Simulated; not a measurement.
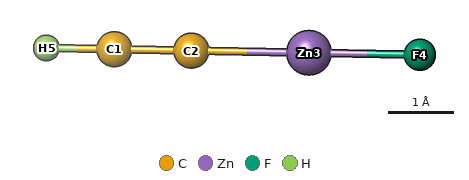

Fig. 1: The structure as given in the input (ball-and-stick view, seen at a tilt; atoms are numbered from 1 in the order of the input). Sticks mark near contacts.

**Single-point calculation of C2HFZn**

- system: C2HFZn, SMILES C#[C][Zn][F]
- method: RKS revPBE-D4/def2-TZVPP

The geometry comes from this level: PBE0-D4/def2-TZVP.

### The input
```yaml
crystal:
  periodic: [false, false, false]
  atoms:
    - {symbol: C, position_ang: [1.001009, 0.872568, 0.888578]}
    - {symbol: C, position_ang: [0.244348, 0.212998, 0.216758]}
    - {symbol: Zn, position_ang: [-0.912076, -0.795036, -0.809713]}
    - {symbol: F, position_ang: [-2.002400, -1.745458, -1.777358]}
    - {symbol: H, position_ang: [1.669120, 1.454929, 1.481735]}
basis:
  gaussian: {orbitals: def2-TZVPP}
hamiltonian: {xc: {name: revPBE}, dispersion: d4}
output: {orbitals: {seedname: orbitals}}
```

Hardware: 2 threads of Arm Neoverse V1, 23 GiB of memory available, shared host.

Launch command:
```bash
dft run in.yaml --threads 2 --pin off --events-out ev --progress --plain --max-ram 4352MiB
```

### The program's output
```
Functional definition: revPBE
  name "revPBE"
  cite "Zhang & Yang, Phys. Rev. Lett. 80, 890 (1998) doi:10.1103/PhysRevLett.80.890"
  cite "Perdew, Burke & Ernzerhof, Phys. Rev. Lett. 77, 3865 (1996) doi:10.1103/PhysRevLett.77.3865"
  parameter kappa = 1.245
  parameter beta = 0.06672455060314922
  exchange = pbe_x(kappa = kappa, mu = beta*pi^2/3)
  correlation = pbe_c(beta = beta)
1074 factors; their error is unknown
mean field evaluation 1: about -53205.4888 eV, gradient 1.1e2 eV
mean field evaluation 2: about -53077.4407 eV, gradient 2.8e2 eV
mean field evaluation 4: about -53214.9199 eV, gradient 5.5e1 eV
mean field evaluation 8: about -53223.3638 eV, gradient 5.8e-1 eV
mean field evaluation 16: about -53223.3467 eV, gradient 1.4e-4 eV
mean field -53223.34672209 eV, -1955.9219159566 hartree, gradient 1.8e-5 eV, S^2 0.000000; 0 other end points of the search recorded, 0 dependent functions left out
reference -53223.34677614 eV, -1955.9219179431 hartree; 26, 26 occupied and 145, 145 virtual orbitals, 1074 factors
Total energy: -53223.57263945 eV, -1955.9302182665 hartree
```

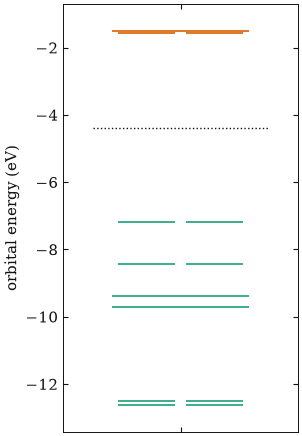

Fig. 2: Orbital energies near the frontier; the dotted line parts filled from empty levels, and levels within 0.02 eV of each other stand side by side. Highest filled −7.20 eV, lowest empty −1.56 eV, 5.64 eV apart.

### Key numbers

| quantity | value |
| --- | --- |
| outcome | converged |
| total energy | −53223.5726 eV |
| mean-field energy | −53223.3468 eV |
| dispersion energy | −0.2259 eV |
| SCF solution under orbital rotations | stable |
| HOMO | −7.20 eV |
| LUMO | −1.56 eV |
| wall time | 1.8 s (CPU time 3.4 s) |
| peak memory | 0.19 GiB |
